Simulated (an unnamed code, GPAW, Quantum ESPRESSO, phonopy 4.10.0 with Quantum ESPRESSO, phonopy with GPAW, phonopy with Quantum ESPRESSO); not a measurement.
**MgO (P-6m2): phonons from several programs**

Wanted: supercells of MgO (P-6m2) of one size, with several sources of forces.

Program: Quantum ESPRESSO 7.5. Level of theory: DFT LDA, plane waves, GBRV ultrasoft pseudopotentials (first level). Results are calculated unless marked as measured.

### 1. The structure

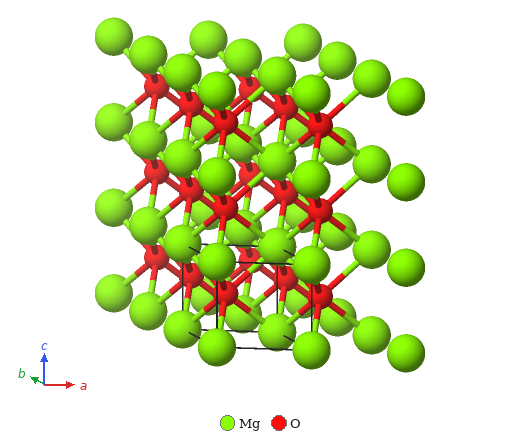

Start, viewed slightly off an axis; magnesium green, oxygen red. 2×3×3 cells are drawn. Bonds to atoms that aren't drawn are left out. Some periodic images of atoms are drawn too.

### 2. A probe with smearing

A cheap run with smearing and empty bands tells whether the crystal has a gap, which sets the smearing width and the k meshes later on.

This step: DFT LDA, scalar-relativistic, plane waves, PAW; PAW set soft_1 (unnamed code).

Input file input.yaml:

```yaml
crystal:
  lattice:
    - [2.9380209, 0.0, 0.0]
    - [-1.46901045, 2.54440074, 0.0]
    - [0.0, 0.0, 2.67968]
  atoms:
    - { symbol: Mg, position: [0.0, 0.0, 0.0] }
    - { symbol: O, position: [0.33333333, 0.66666667, 0.5] }
kpoints:
  mp_grid: { grid: [9, 9, 6] }
hamiltonian:
  xc: lda
  pseudopotentials: { kind: paw, paw: { folder: soft_1 }, xc_functional: pbe }
scf:
  occupations: { method: gaussian, width: 0.1 }
output:
  forces: true
  stress: true
  eigenvalues: true
```

Run with:

```sh
dft run input.yaml --threads 4 --pin off --max-ram 9216MiB --backend cpu --events-out ev --progress --plain --runs-dir out
```

Numbers of over 12 decimals in the logs are rounded to 6 here.

Log:

```text
Engine: dft, aarch64-unknown-linux-gnu
Pseudopotentials: kind: paw
Pseudopotential: Mg, paw, valence charge 10, recommended cutoff 420 eV (normal), soft_1/Mg.paw
Pseudopotential: O, paw, valence charge 6, recommended cutoff 420 eV (normal), soft_1/O.paw
Functional definition: SPW92
  exchange = slater_x
  correlation = pw_c
Crystal: 2 atoms, lattice volume = 20.032 Å³
Basis set: ecut = 420 eV, 393 PW (Γ)
Bands: 12, of which v1, the nominal top of the filled ones, is band 8 counted from 1 (7 counted from 0)
Symmetry: 12 space group operations
Space group: P-6m2 (ITA 187), of the structure as read, at distance tolerance 2.7e-5 Å
k-points: 48 of 486 (time reversal used)
Non-local potential: Mg, projectors of the file, l = 0: 3, l = 1: 2, l = 2: 1
Non-local potential: O, projectors of the file, l = 0: 2, l = 1: 2, l = 2: 1
[...]
E_ewald      = -1252.775853
  E_core_change = 0.247401  (= ΣΔE_core)
  E_smearing   = -0.000000  (= −TS)
  E_closure    = 0.000000  (closes the sum)
  Σ components = -2459.318134   (vs F -2459.318134, Δ=0.00e0)
--- Forces (eV/Å), atoms counted from 1 ---
  atom   1  Mg     0.00000000    -0.00000000    -0.00000000
  atom   2  O     -0.00000000     0.00000000     0.00000000
  max |Σ_I F_I| component: 6.94e-17 eV/Å
--- Stress (GPa, compression-positive) ---
       -8.824232      -0.000000       0.000000
       -0.000000      -8.824232       0.000000
        0.000000       0.000000     -10.071199
  P = ⅓ Tr σ = -9.2399 GPa (-92.399 kbar)
--- Band table (eV; the first three rows and the last of 48) ---
  k-point 0: bands = [... 4 lower, -9.6927, 6.8674, 6.8674, 7.0646, 10.4203, 19.1163, 22.7771, 22.7771]
  k-point 1: bands = [... 4 lower, -9.4394, 5.3461, 6.9890, 6.9890, 11.7236, 19.2283, 23.1315, 23.1315]
  k-point 2: bands = [... 4 lower, -8.8672, 3.0404, 7.2447, 7.2447, 13.7108, 18.1782, 24.0908, 24.0908]
  k-point 47: bands = [... 4 lower, -7.7202, 3.9378, 4.9561, 4.9857, 13.6488, 17.6967, 20.6529, 22.0147]
[key lines of the parts left out:]
SCF converged after 6 iterations
Free energy (F): -2459.318134 eV
Fermi energy:    8.947021 eV
```

Elapsed: 0.48 s, on 4 threads of Arm Neoverse V1, shared host; peak memory 0.25 GiB; 1.4 s of CPU time.

Numbers from this step:

| Item | Value |
| --- | --- |
| pressure | -9.240 GPa |
| gap on the k-mesh | 2.949 eV |
| volume per atom | 10.02 Å³ |

A gap of 2.9 eV opens on this mesh, so the crystal is taken as an insulator; the start stands at -9.2 GPa.

### 3. The level's own cell, Quantum ESPRESSO LDA

A level has its own equilibrium cell, which is sought here; levels that aren't relaxed below take the first one's cell. Plane waves with GBRV ultrasoft potentials: the basis doesn't move with the atoms and converges with the cutoff.

This step: DFT LDA, plane waves, GBRV ultrasoft pseudopotentials (Quantum ESPRESSO 7.5).

Input file relax.py:

```python
import os
import numpy as np
from ase.io import read, write
from ase.calculators.espresso import Espresso, EspressoProfile
from ase.constraints import FixSymmetry
from ase.optimize import BFGS
from ase.filters import FrechetCellFilter

def calculator(label):
    return Espresso(profile=EspressoProfile(command='mpirun -n 4 pw.x -nk 4', pseudo_dir=os.path.abspath('pseudo')), directory=label,
                    pseudopotentials={'Mg': 'Mg.upf', 'O': 'O.upf'}, kpts=(10, 10, 8),
                    input_data=dict(ecutwfc=61.0, ecutrho=366.0, occupations='smearing', smearing='gaussian', degauss=0.002, conv_thr=1e-10,
                                    mixing_beta=0.7, electron_maxstep=200, tprnfor=True, tstress=True))

atoms = read('POSCAR')
atoms.set_constraint(FixSymmetry(atoms, symprec=1e-3))
atoms.calc = calculator('relax')
opt = BFGS(FrechetCellFilter(atoms), trajectory='relax.traj')
if not opt.run(fmax=0.002, steps=80):
    raise RuntimeError('relaxation not converged')
print('cell', atoms.cell.cellpar().round(4), 'volume per atom', round(atoms.get_volume() / len(atoms), 4))
```

Input file POSCAR:

```
Mg O 
 1.0000000000000000
     2.9380209000000002    0.0000000000000000    0.0000000000000000
    -1.4690104500000001    2.5444007399999999    0.0000000000000000
     0.0000000000000000    0.0000000000000000    2.6796799999999998
 Mg  O  
   1   1
Direct
  0.0000000000000000  0.0000000000000000  0.0000000000000000
  0.3333333300000000  0.6666666700000000  0.5000000000000000
```

Run with:

```sh
python relax.py
```

Log:

```text
[clock times left out]
Step          Energy          fmax
BFGS:    0    -2143.857276        0.616774
BFGS:    1    -2143.869727        0.486895
BFGS:    2    -2143.893813        0.123774
BFGS:    3    -2143.894099        0.060930
BFGS:    4    -2143.894218        0.028005
BFGS:    5    -2143.894284        0.006759
BFGS:    6    -2143.894281        0.001551
cell [  2.873    2.873    2.6259  90.      90.     120.    ] volume per atom 9.385
```

The steps of the relaxation:

| step | energy less that of the first step (eV) | volume (Å³) |
| --- | --- | --- |
| 1 | 0.0000 | 20.03 |
| 2 | -0.0125 | 19.79 |
| 3 | -0.0365 | 18.72 |
| 4 | -0.0368 | 18.78 |
| 5 | -0.0369 | 18.79 |
| 6 | -0.0370 | 18.78 |
| 7 | -0.0370 | 18.77 |

| conventional cell, symmetrised | before | after | change |
| --- | --- | --- | --- |
| a (Å) | 2.938 | 2.873 | -2.2 % |
| b (Å) | 2.938 | 2.873 | -2.2 % |
| c (Å) | 2.680 | 2.626 | -2.0 % |
| volume (Å³/atom) | 10.02 | 9.38 | -6.3 % |

The relaxed structure:

```cif
data_structure
_symmetry_space_group_name_H-M 'P 1'
_symmetry_Int_Tables_number 1
_cell_length_a 2.8730
_cell_length_b 2.8730
_cell_length_c 2.6259
_cell_angle_alpha 90.000
_cell_angle_beta 90.000
_cell_angle_gamma 120.000
_cell_volume 18.77
loop_
_atom_site_label
_atom_site_type_symbol
_atom_site_fract_x
_atom_site_fract_y
_atom_site_fract_z
_atom_site_occupancy
Mg1 Mg 0.00000 0.00000 0.00000 1
O2 O 0.33333 0.66667 0.50000 1
```

Worked out from the results:

```yaml
volume_per_atom: 9.385 Å³
```

The cutoff is raised for this step, since the stress converges more slowly than the forces and a low one would shrink the cell.

### 4. Forces on displaced supercells, Quantum ESPRESSO LDA (own cell)

Moving one atom of a 2×2×2 supercell by 0.03 Å and reading all forces gives a row of force constants; symmetry keeps the number of cells small.

Input file forces.py:

```python
import os
import numpy as np
from ase.io import read, write
from ase.calculators.espresso import Espresso, EspressoProfile
from glob import glob

def calculator(label):
    return Espresso(profile=EspressoProfile(command='mpirun -n 4 pw.x -nk 4', pseudo_dir=os.path.abspath('pseudo')), directory=label,
                    pseudopotentials={'Mg': 'Mg.upf', 'O': 'O.upf'}, kpts=(5, 5, 4),
                    input_data=dict(ecutwfc=45.0, ecutrho=270.0, occupations='smearing', smearing='gaussian', degauss=0.002, conv_thr=1e-10,
                                    mixing_beta=0.7, electron_maxstep=200, tprnfor=True, tstress=False))

forces = []
for name in sorted(glob('POSCAR-*')):
    atoms = read(name, format='vasp')
    atoms.calc = calculator(name.replace('POSCAR', 'disp'))
    forces.append(atoms.get_forces())
    print(name, 'energy', round(atoms.get_potential_energy(), 6), 'eV  largest force', round(float(abs(forces[-1]).max()), 5), 'eV/A', flush=True)
np.save('forces.npy', np.array(forces))
```

Input file POSCAR:

```
Mg O 
 1.0000000000000000
     2.8729710171265288    0.0000000000000000    0.0000000000000000
    -1.4364855085632644    2.4880658851679915    0.0000000000000000
     0.0000000000000000    0.0000000000000000    2.6258550999999994
 Mg  O  
   1   1
Direct
  0.0000000000000000  0.0000000000000000  0.0000000000000000
  0.3333333333333333  0.6666666666666666  0.4999999999999999
```

Input file displace.py:

```python
import phonopy
from phonopy.interface.calculator import read_crystal_structure, write_supercells_with_displacements

cell, info = read_crystal_structure('POSCAR', interface_mode='vasp')
ph = phonopy.Phonopy(cell, supercell_matrix=[2, 2, 2], primitive_matrix='P')
ph.generate_displacements(distance=0.03)
write_supercells_with_displacements('vasp', ph.supercell, ph.supercells_with_displacements)
ph.save('phonopy_disp.yaml')
print(len(ph.supercells_with_displacements), 'displaced supercells of', len(ph.supercell), 'atoms')
```

Run with:

```sh
python displace.py
python forces.py
```

Log:

```text
POSCAR-001 energy -17151.05271 eV  largest force 0.24452 eV/A
POSCAR-002 energy -17151.053272 eV  largest force 0.22634 eV/A
```

The largest force components lie between 0.23 and 0.24 eV/Å. The forces are taken at 45 Ry, well under the cutoff of the relaxation, so they carry a larger basis error.

### 5. Force constants by phonopy, Quantum ESPRESSO LDA (own cell)

Forces over shifts give the constants, symmetry fills in the rest, and the drift of the forces is removed so that the acoustic modes vanish at Γ. Only wavevectors that fit the supercell are exact.

Input file phonons.py:

```python
import numpy as np
import phonopy

ph = phonopy.load('phonopy_disp.yaml', produce_fc=False, is_nac=False)
f = np.load('forces.npy')
ph.forces = f - f.mean(axis=1, keepdims=True)
ph.produce_force_constants()
ph.symmetrize_force_constants()
ph.run_mesh([2, 2, 2], is_gamma_center=True)
for q, w, x in zip(ph.mesh.qpoints, ph.mesh.weights, ph.mesh.frequencies):
    print('q', np.round(q, 4), 'weight', w, 'THz', np.round(x, 3))
ph.run_mesh([15, 15, 15], is_gamma_center=True)
ph.run_thermal_properties(temperatures=[100, 300], cutoff_frequency=0.05)
for t, F, S, C in zip(*ph.thermal_properties.thermal_properties):
    print(f'T {t:.0f} K  F {F:.3f} kJ/mol  S {S:.3f} J/K/mol  Cv {C:.3f} J/K/mol')
```

Run with:

```sh
python phonons.py
```

Log:

```text
q [0. 0. 0.] weight 1 THz [-0.    -0.     0.    10.386 10.386 10.742]
q [-0.5  0.   0. ] weight 3 THz [ 3.671  7.363  7.509 11.224 14.801 16.791]
q [ 0.   0.  -0.5] weight 1 THz [ 4.632  4.632  5.484  5.484 17.64  18.451]
q [-0.5  0.  -0.5] weight 3 THz [ 7.242  8.332 11.808 13.023 14.347 16.897]
T 100 K  F 12.711 kJ/mol  S 4.639 J/K/mol  Cv 10.920 J/K/mol
T 300 K  F 9.020 kJ/mol  S 32.472 J/K/mol  Cv 38.782 J/K/mol
```

Numbers from this step:

* share of modes beyond 3i cm⁻¹ on the dense interpolated mesh: 0
* lowest frequency on the path: 0 cm⁻¹
* highest optical zone-centre mode (no LO-TO term): 358.3 cm⁻¹
* lowest optical zone-centre mode: 346.4 cm⁻¹
* lowest mode on the q mesh (acoustic ones at the zone centre apart): 122.5 cm⁻¹

No LO-TO term; unit eigenvectors of the mass-weighted matrix. The modes at Γ (shares of kinetic energy by element, %):

| mode | frequency (cm⁻¹) | Mg % | O % |
| --- | --- | --- | --- |
| 1 | 0.0 | 60 | 40 |
| 2 | 0.0 | 60 | 40 |
| 3 | 0.0 | 60 | 40 |
| 4 | 346.4 | 40 | 60 |
| 5 | 346.4 | 40 | 60 |
| 6 | 358.3 | 40 | 60 |

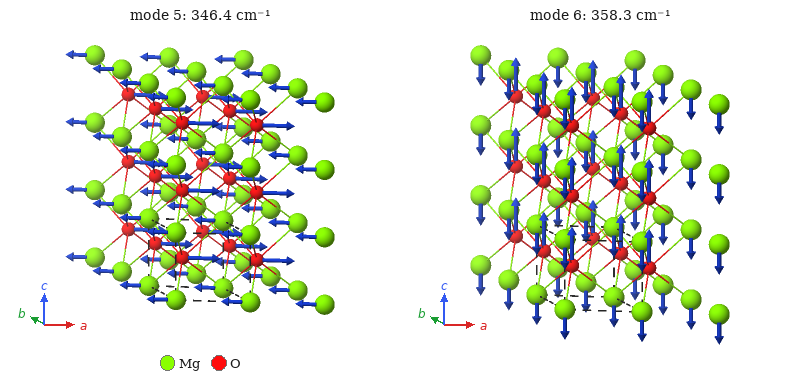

Displacement patterns of modes 5 and 6 at Γ; arrows are exaggerated. Bonds to atoms that aren't drawn are left out. 2×3×3 cells are drawn. Some periodic images of atoms are drawn too.

Frequencies (cm⁻¹) at each irreducible wavevector; negative means imaginary. Frequencies by wavevector:

| q (fractions) | star | mode 1 | mode 2 | mode 3 | mode 4 | mode 5 | mode 6 |
| --- | --- | --- | --- | --- | --- | --- | --- |
| 0 0 0 | 1 | 0 | 0 | 0 | 346.4 | 346.4 | 358.3 |
| -0.5 0 0 | 3 | 122.5 | 245.6 | 250.5 | 374.4 | 493.7 | 560.1 |
| 0 0 -0.5 | 1 | 154.5 | 154.5 | 182.9 | 182.9 | 588.4 | 615.4 |
| -0.5 0 -0.5 | 3 | 241.6 | 277.9 | 393.9 | 434.4 | 478.6 | 563.6 |

Phonopy, no LO-TO term. Phonon branches along the path, in cm⁻¹:

| point | branch 1 | branch 2 | branch 3 | branch 4 | branch 5 | branch 6 |
| --- | --- | --- | --- | --- | --- | --- |
| Γ | 0 | 0 | 0 | 346 | 346 | 358 |
| M | 122 | 246 | 250 | 374 | 494 | 560 |
| K | 183 | 188 | 430 | 430 | 478 | 478 |
| Γ | 0 | 0 | 0 | 346 | 346 | 358 |
| A | 154 | 154 | 183 | 183 | 588 | 615 |
| L | 242 | 278 | 394 | 434 | 479 | 564 |
| H | 340 | 342 | 400 | 410 | 424 | 557 |
| A | 154 | 154 | 183 | 183 | 588 | 615 |
| jump to L | 242 | 278 | 394 | 434 | 479 | 564 |
| M | 122 | 246 | 250 | 374 | 494 | 560 |
| jump to H | 340 | 342 | 400 | 410 | 424 | 557 |
| K | 183 | 188 | 430 | 430 | 478 | 478 |

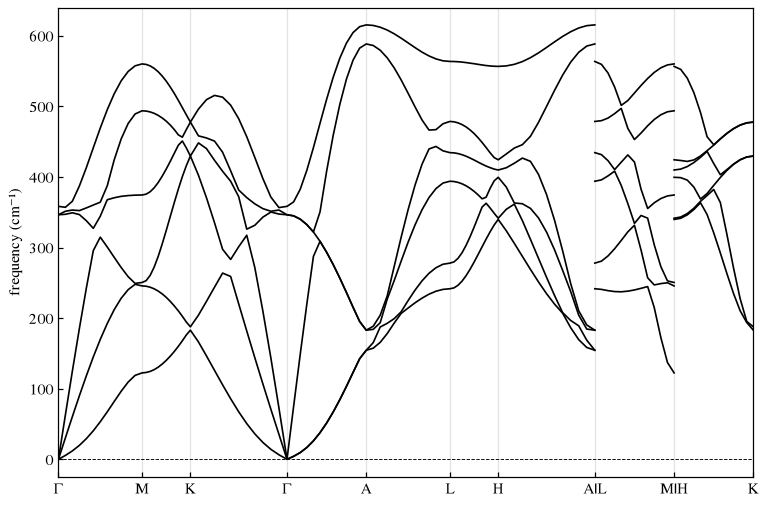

Phonon branches along the path.

The phonon density of states has structure finer than the step of the table below, so its rows give means over 25 cm⁻¹, whole bins alone (the curve runs from -10 to 643 cm⁻¹). Peaks (cm⁻¹: height): Mg 183.0: 0.00554, 236.4: 0.0129, 281.6: 0.0110, 367.9: 0.0124; O 183.0: 0.0033, 367.9: 0.012, 462.3: 0.0108, 556.8: 0.0068.

Phonopy on the run's constants, 21x21x21 mesh, Gaussian sigma 4.7 cm-1. Table of phonon density of states by wavenumber; means over each step; values in 1/cm⁻¹/cell:

| wavenumber (cm⁻¹) | Mg | O |
| --- | --- | --- |
| 25 | 2.1e-4 | 1.5e-4 |
| 50 | 3.4e-4 | 2.5e-4 |
| 75 | 9.4e-4 | 6.8e-4 |
| 100 | 0.00158 | 0.00119 |
| 125 | 0.00210 | 0.00162 |
| 150 | 0.00255 | 0.00198 |
| 175 | 0.00404 | 0.00270 |
| 200 | 0.00412 | 0.00208 |
| 225 | 0.00818 | 0.00346 |
| 250 | 0.00956 | 0.00438 |
| 275 | 0.00893 | 0.00559 |
| 300 | 0.00785 | 0.00694 |
| 325 | 0.00882 | 0.00810 |
| 350 | 0.00960 | 0.0101 |
| 375 | 0.0117 | 0.0106 |
| 400 | 0.0104 | 0.00807 |
| 425 | 0.00909 | 0.00768 |
| 450 | 0.00756 | 0.00888 |
| 475 | 0.00538 | 0.00905 |
| 500 | 0.00301 | 0.00834 |
| 525 | 0.00219 | 0.00671 |
| 550 | 0.00127 | 0.00617 |
| 575 | 4.9e-4 | 0.00377 |
| 600 | 7.6e-5 | 0.00143 |
| 625 | 1.9e-6 | 1.0e-4 |

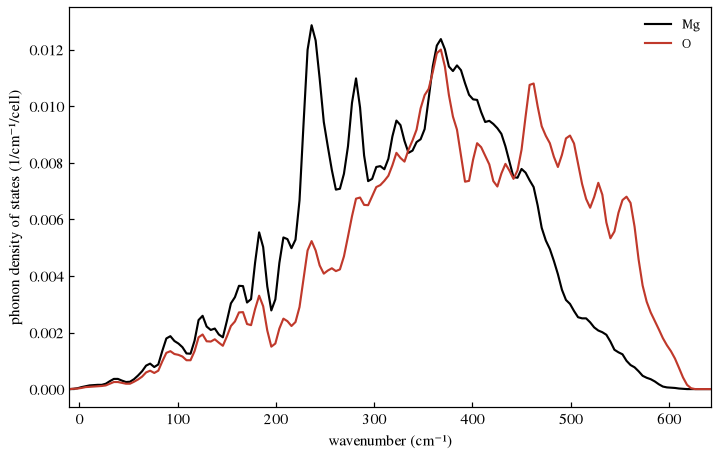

Phonon density of states against wavenumber.

The lowest mode on the 2×2×2 mesh, acoustic ones at Γ apart, lies at 122 cm⁻¹.

### 6. The level's own cell, GPAW LDA

A level has its own equilibrium cell, which is sought here; levels that aren't relaxed below take the first one's cell. Plane waves don't move with the atoms and converge with the cutoff; the PAW setups add fixed atomic parts.

This step: DFT LDA, scalar-relativistic, plane waves, GPAW PAW setups (GPAW 26.7.0).

Input file relax.py:

```python
import os
import numpy as np
from ase.io import read, write
from gpaw import GPAW, PW, FermiDirac
from ase.constraints import FixSymmetry
from ase.optimize import BFGS
from ase.filters import FrechetCellFilter

def calculator(label):
    return GPAW(mode=PW(850), xc='LDA', kpts={'size': (10, 10, 8), 'gamma': True}, occupations=FermiDirac(0.01),
                convergence={'forces': 1e-4, 'density': 1e-7}, maxiter=200, txt=label + '.txt')

atoms = read('POSCAR')
atoms.set_constraint(FixSymmetry(atoms, symprec=1e-3))
atoms.calc = calculator('relax')
opt = BFGS(FrechetCellFilter(atoms), trajectory='relax.traj')
if not opt.run(fmax=0.002, steps=80):
    raise RuntimeError('relaxation not converged')
print('cell', atoms.cell.cellpar().round(4), 'volume per atom', round(atoms.get_volume() / len(atoms), 4))
```

POSCAR is that of step 4.

Run with:

```sh
mpirun -n 4 gpaw python relax.py
```

Log:

```text
[clock times left out]
Step          Energy          fmax
BFGS:    0      -12.892809        0.002119
BFGS:    1      -12.892809        0.001707
cell [  2.873    2.873    2.6258  90.      90.     120.    ] volume per atom 9.3852
cell [  2.873    2.873    2.6258  90.      90.     120.    ] volume per atom 9.3852
cell [  2.873    2.873    2.6258  90.      90.     120.    ] volume per atom 9.3852
cell [  2.873    2.873    2.6258  90.      90.     120.    ] volume per atom 9.3852
```

Little changed from the start: no atom moved by 0.005 Å and no cell edge by 0.1 %.

Its volume is that of the first level within 0.05 %. The cutoff is raised for this step, since the stress converges more slowly than the forces and a low one would shrink the cell.

### 7. Forces on displaced supercells, GPAW LDA (own cell)

Input file forces.py:

```python
import os
import numpy as np
from ase.io import read, write
from gpaw import GPAW, PW, FermiDirac
from glob import glob
from ase.parallel import parprint, world

def calculator(label):
    return GPAW(mode=PW(650), xc='LDA', kpts={'size': (5, 5, 4), 'gamma': True}, occupations=FermiDirac(0.01),
                convergence={'forces': 1e-4, 'density': 1e-7}, maxiter=200, txt=label + '.txt')

forces = []
for name in sorted(glob('POSCAR-*')):
    atoms = read(name, format='vasp')
    atoms.calc = calculator(name.replace('POSCAR', 'disp'))
    forces.append(atoms.get_forces())
    parprint(name, 'energy', round(atoms.get_potential_energy(), 6), 'eV  largest force', round(float(abs(forces[-1]).max()), 5), 'eV/A', flush=True)
if world.rank == 0:
    np.save('forces.npy', np.array(forces))
```

Input file POSCAR:

```
Mg O 
 1.0000000000000000
     2.8730144754966509    0.0000000000000000    0.0000000000000000
    -1.4365072127483254    2.4881035356542811    0.0000000000000000
     0.0000000000000000    0.0000000000000000    2.6258455999999999
 Mg  O  
   1   1
Direct
  0.0000000000000000  0.0000000000000000  0.0000000000000000
  0.3333333333333333  0.6666666666666666  0.5000000000000000
```

displace.py is that of step 4.

Run with:

```sh
python displace.py
mpirun -n 4 gpaw python forces.py
```

Log:

```text
POSCAR-001 energy -102.849864 eV  largest force 0.24424 eV/A
POSCAR-002 energy -102.850464 eV  largest force 0.22412 eV/A
```

Numbers from this step:

| Property | Result |
| --- | --- |
| net force left over, by displaced cell | 0, 1.30e-4 eV/Å |

The largest force components lie between 0.22 and 0.24 eV/Å. The forces are taken at 650 eV, well under the cutoff of the relaxation, so they carry a larger basis error.

(Part 1 of 2 ends here.)

[Host names and launcher messages were left out of these logs when they were recorded.]

[Logs are printed without paths, hosts, clocks, repeated set-up lines and the standing remarks that a program may print on its own settings, such as how far it seeks lower states.]

[Hosts, paths, dates, database ids (printed as entryN), source tags and the programs' standing remarks are cut or masked in the printed files.]
